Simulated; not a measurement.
**Geometry relaxation of BNH4**

System: BNH4.
Method: RKS PBE0-D4/def2-TZVP.

Figures and captions count atoms from 1; the log counts them from 0 in places.

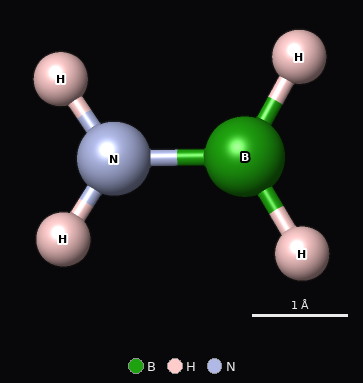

Fig. 1: The structure as given in the input (ball-and-stick view, seen on its broad side).

**Summary**

```tsv
quantity	value
outcome	converged
total energy	−2230.3652 eV
mean-field energy	−2230.3277 eV
dispersion energy	−0.0375 eV
SCF solution under orbital rotations	stable
largest force (length of the vector) at the end	under 0.001 eV/Å
dipole moment	1.98 D
hardware	8 threads of Intel Xeon, 31 GiB of memory available, shared host
wall time	1.5 s (CPU time 7.5 s)
peak memory	0.57 GiB
```

**Input file**
```yaml
crystal:
  periodic: [false, false, false]
  atoms:
    - {symbol: B, position_ang: [-1.899032, 1.307784, -0.409807]}
    - {symbol: H, position_ang: [-2.182451, 0.187871, -0.081768]}
    - {symbol: H, position_ang: [-2.622146, 1.946932, -1.122152]}
    - {symbol: N, position_ang: [-0.718239, 1.858893, 0.047220]}
    - {symbol: H, position_ang: [-0.070427, 1.361159, 0.654457]}
    - {symbol: H, position_ang: [-0.431028, 2.792868, -0.192261]}
basis:
  gaussian: {orbitals: def2-TZVP}
hamiltonian: {xc: pbe0, dispersion: d4}
relax: {f_tol: 0.005, max_steps: 200}
```

Launch command:
```bash
dft run in.yaml --threads 8 --pin off --events-out ev --progress --plain --max-ram 19148MiB
```

**What the program printed**
```
Functional definition: PBE0
  name "PBE0"
  cite "Adamo & Barone, J. Chem. Phys. 110, 6158 (1999) doi:10.1063/1.478522"
  cite "Perdew, Burke & Ernzerhof, Phys. Rev. Lett. 77, 3865 (1996) doi:10.1103/PhysRevLett.77.3865"
  parent pbe
  parameter a = 0.25
  parameter kappa = 0.804
  parameter beta = 0.06672455060314922
  exchange = (1 - a)*pbe_x(kappa = kappa, mu = beta*pi^2/3) + a*exact_x
  correlation = pbe_c(beta = beta)
500 factors; their error is unknown
mean field evaluation 1: about -2224.9252 eV, gradient 5.3e1 eV
mean field evaluation 2: about -2219.5913 eV, gradient 7.0e1 eV
mean field evaluation 4: about -2230.3066 eV, gradient 2.4e0 eV
mean field evaluation 8: about -2230.3224 eV, gradient 1.4e-2 eV
mean field evaluation 16: about -2230.3222 eV, gradient 1.3e-5 eV
mean field -2230.32217292 eV, -81.9628280881 hartree, gradient 1.3e-5 eV, S^2 0.000000; 0 other end points of the search recorded, 0 dependent functions left out
the calculation of the forces begins
reference -2230.32219948 eV, -81.9628290641 hartree; 8, 8 occupied and 78, 78 virtual orbitals, 500 factors
relax step   1: F+E_penalty+E_count = -2230.35963978 eV  Δ(F+E_penalty+E_count) = +0.000e0 eV  max|allowed force component| = 3.544e-1 eV/Å  Δτ_max = 0.0000 Å  (24 SCF iters, accepted)
these checks for a lower state are left out or cut short: starts, cluster_reference, orbital_swaps, neighbouring_geometries, increment
500 factors; their error is unknown
mean field -2230.32714498 eV, -81.9630108078 hartree, gradient 1.2e-5 eV, S^2 0.000000; 0 other end points of the search recorded, 0 dependent functions left out
the calculation of the forces begins
reference -2230.32717150 eV, -81.9630117824 hartree; 8, 8 occupied and 78, 78 virtual orbitals, 500 factors
relax step   2: F+E_penalty+E_count = -2230.36460217 eV  Δ(F+E_penalty+E_count) = -4.962e-3 eV  max|allowed force component| = 8.817e-2 eV/Å  Δτ_max = 0.0100 Å  (28 SCF iters, accepted)
these checks for a lower state are left out or cut short: starts, cluster_reference, orbital_swaps, neighbouring_geometries, increment
500 factors; their error is unknown
mean field -2230.32762000 eV, -81.9630282647 hartree, gradient 1.2e-5 eV, S^2 0.000000; 0 other end points of the search recorded, 0 dependent functions left out
the calculation of the forces begins
reference -2230.32764652 eV, -81.9630292392 hartree; 8, 8 occupied and 78, 78 virtual orbitals, 500 factors
relax step   3: F+E_penalty+E_count = -2230.36507018 eV  Δ(F+E_penalty+E_count) = -4.680e-4 eV  max|allowed force component| = 2.893e-2 eV/Å  Δτ_max = 0.0066 Å  (28 SCF iters, accepted)
these checks for a lower state are left out or cut short: starts, cluster_reference, orbital_swaps, neighbouring_geometries, increment
500 factors; their error is unknown
mean field evaluation 32: about -2230.3277 eV, gradient 1.2e-1 eV
mean field -2230.32769145 eV, -81.9630308903 hartree, gradient 1.3e-5 eV, S^2 0.000000; 0 other end points of the search recorded, 0 dependent functions left out
the calculation of the forces begins
reference -2230.32771795 eV, -81.9630318644 hartree; 8, 8 occupied and 78, 78 virtual orbitals, 500 factors
relax step   4: F+E_penalty+E_count = -2230.36514380 eV  Δ(F+E_penalty+E_count) = -7.361e-5 eV  max|allowed force component| = 1.496e-2 eV/Å  Δτ_max = 0.0022 Å  (20 SCF iters, accepted)
these checks for a lower state are left out or cut short: starts, cluster_reference, orbital_swaps, neighbouring_geometries, increment
500 factors; their error is unknown
mean field -2230.32769779 eV, -81.9630311234 hartree, gradient 9.6e-6 eV, S^2 0.000000; 0 other end points of the search recorded, 0 dependent functions left out
the calculation of the forces begins
reference -2230.32772430 eV, -81.9630320976 hartree; 8, 8 occupied and 78, 78 virtual orbitals, 500 factors
relax step   5: F+E_penalty+E_count = -2230.36514979 eV  Δ(F+E_penalty+E_count) = -5.996e-6 eV  max|allowed force component| = 3.074e-4 eV/Å  Δτ_max = 0.0006 Å  (18 SCF iters, accepted)
```

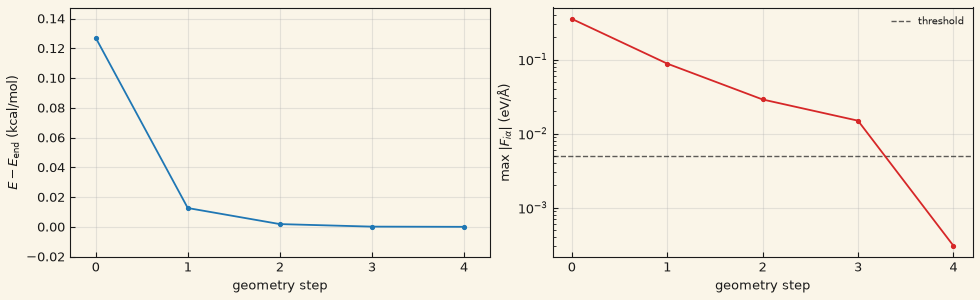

Fig. 2: Progress of the relaxation, step by step (the first geometry is step 0 here and step 1 in the log). After 4 geometry steps the energy has fallen by 0.13 kcal/mol. The largest force component goes from 0.35 to 0.00031 eV/Å. The largest move after the best rigid fit is that of H5, 0.014 Å. Largest moves by element: H 0.014 Å, B 0.008 Å, N 0.003 Å. Distances before and after: N4–H5 1.018 → 1.006 Å, B1–N4 1.381 → 1.385 Å. (Atoms are counted from 1 in the order of the input.)

```
500 factors; their error is unknown
mean field -2230.32769779 eV, -81.9630311234 hartree, gradient 9.4e-6 eV, S^2 0.000000; 1 other end points of the search recorded, 0 dependent functions left out
the calculation of the forces begins
reference -2230.32772430 eV, -81.9630320976 hartree; 8, 8 occupied and 78, 78 virtual orbitals, 500 factors
Total energy: -2230.36517630 eV, -81.9644084332 hartree
Atom 0 at    -1.903548     1.300884    -0.409021 Å, force     0.000094    -0.000019    -0.000050 eV/Å
Atom 1 at    -2.182939     0.184044    -0.081135 Å, force     0.000134    -0.000199     0.000249 eV/Å
Atom 2 at    -2.615403     1.950079    -1.119452 Å, force     0.000038     0.000307    -0.000109 eV/Å
Atom 3 at    -0.720952     1.858790     0.047339 Å, force    -0.000148    -0.000071    -0.000049 eV/Å
Atom 4 at    -0.076466     1.371211     0.646233 Å, force    -0.000054    -0.000088    -0.000031 eV/Å
Atom 5 at    -0.424015     2.790499    -0.188275 Å, force    -0.000064     0.000069    -0.000010 eV/Å
Dipole moment:     0.352805     0.166441     0.136146 e Å
```

**Trajectory as extended XYZ (Å, eV, eV/Å), 5 frames, from step=1 to step=5**
```
6
Properties=species:S:1:pos:R:3:forces:R:3 step=1 energy=-2230.35964
B    -1.8990    1.3078   -0.4098   -0.2296  -0.2324  -0.0326
H    -2.1825    0.1879   -0.0818    0.0258   0.0665  -0.0165
H    -2.6221    1.9469   -1.1222    0.0786   0.0224   0.0367
N    -0.7182    1.8589    0.0472    0.3544  -0.1536   0.2876
H    -0.0704    1.3612    0.6545   -0.3202   0.3191  -0.3343
H    -0.4310    2.7929   -0.1923    0.0911  -0.0221   0.0592
6
Properties=species:S:1:pos:R:3:forces:R:3 step=2 energy=-2230.36460
B    -1.9013    1.3033   -0.4084   -0.0882  -0.0879  -0.0154
H    -2.1831    0.1849   -0.0822    0.0134   0.0292  -0.0027
H    -2.6166    1.9494   -1.1198    0.0264   0.0088   0.0121
N    -0.7198    1.8591    0.0490    0.0650  -0.0281   0.0460
H    -0.0751    1.3678    0.6486   -0.0592   0.0862  -0.0723
H    -0.4274    2.7910   -0.1914    0.0425  -0.0081   0.0323
6
Properties=species:S:1:pos:R:3:forces:R:3 step=3 energy=-2230.36507
B    -1.9045    1.3004   -0.4095    0.0289   0.0154   0.0128
H    -2.1840    0.1834   -0.0811    0.0028   0.0056  -0.0026
H    -2.6163    1.9498   -1.1202    0.0043  -0.0033   0.0042
N    -0.7213    1.8587    0.0473    0.0159   0.0055   0.0060
H    -0.0749    1.3725    0.6462   -0.0285  -0.0040  -0.0138
H    -0.4224    2.7907   -0.1870   -0.0234  -0.0192  -0.0065
6
Properties=species:S:1:pos:R:3:forces:R:3 step=4 energy=-2230.36514
B    -1.9035    1.3010   -0.4089   -0.0083  -0.0050  -0.0050
H    -2.1826    0.1841   -0.0815   -0.0021  -0.0046   0.0030
H    -2.6154    1.9501   -1.1190   -0.0029   0.0028  -0.0037
N    -0.7212    1.8587    0.0472    0.0150   0.0075   0.0063
H    -0.0768    1.3715    0.6466    0.0002  -0.0020  -0.0009
H    -0.4238    2.7902   -0.1887   -0.0018   0.0012   0.0003
6
Properties=species:S:1:pos:R:3:forces:R:3 step=5 energy=-2230.36515
B    -1.9035    1.3009   -0.4090    0.0001   0.0000  -0.0001
H    -2.1829    0.1840   -0.0811    0.0001  -0.0002   0.0002
H    -2.6154    1.9501   -1.1195    0.0000   0.0003  -0.0001
N    -0.7210    1.8588    0.0473   -0.0001  -0.0001   0.0000
H    -0.0765    1.3712    0.6462   -0.0001  -0.0001   0.0000
H    -0.4240    2.7905   -0.1883   -0.0001   0.0001   0.0000
```

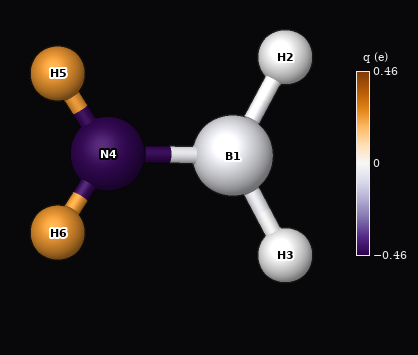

Fig. 3: Mulliken charges, as the colour of each atom (ball-and-stick view, seen at a tilt; atoms are numbered from 1 in the order of the input; Mulliken charges depend strongly on the basis). By element: B −0.03, H −0.01 to +0.24 and N −0.44 e.
